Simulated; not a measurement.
# Simulated emission lines of NaNO₃

NaNO₃, trigonal, space group R32 (No. 155), a = 5.007 Å and c = 8.581 Å. An LDA calculation by the program (a plane-wave cutoff of 420 eV and 6 × 6 × 6 k-points); the density of states was taken on 12 × 12 × 12 k-points. Each emission line was made from the density of states around the emitting atom, broadened by 0.2 eV (Gaussian, full width), by the core hole's lifetime and by 0.08 eV more for each eV of depth, for the lifetime of the hole that is left in the band, without transition matrix elements; energies count from the valence-band top, not from the core level.

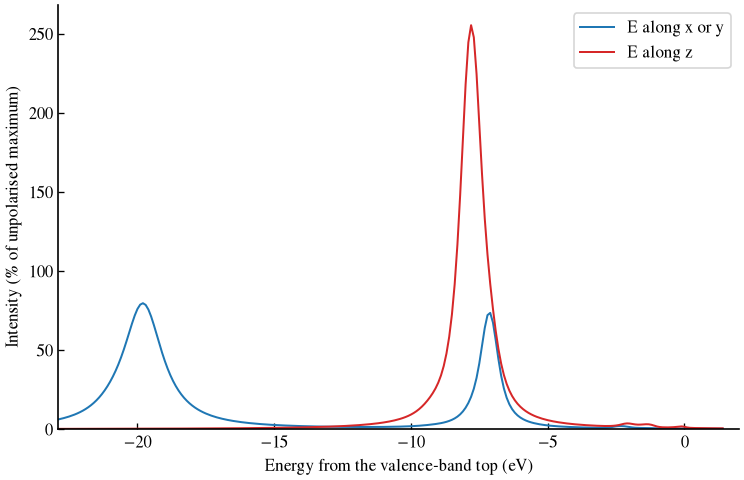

Peaks of over 60 % of a curve's maximum lie at −19.8 and −7.1 eV with E along x or y; −7.8 eV with E along z. The N K line shows p states of N, and light polarised along an axis picks the p orbitals that point along it. The difference between the curves is the anisotropy of these orbitals in the crystal.

Whether NaNO₃ takes this structure at room conditions isn't tested here.

Cost of the run (SCF, bands and DOS, LDA, NaNO3, 5 atoms, k-mesh 6×6×6, cutoff 420 eV, dense mesh 12×12×12): 18 s of wall time on 2 threads of Arm Neoverse V2, shared host.
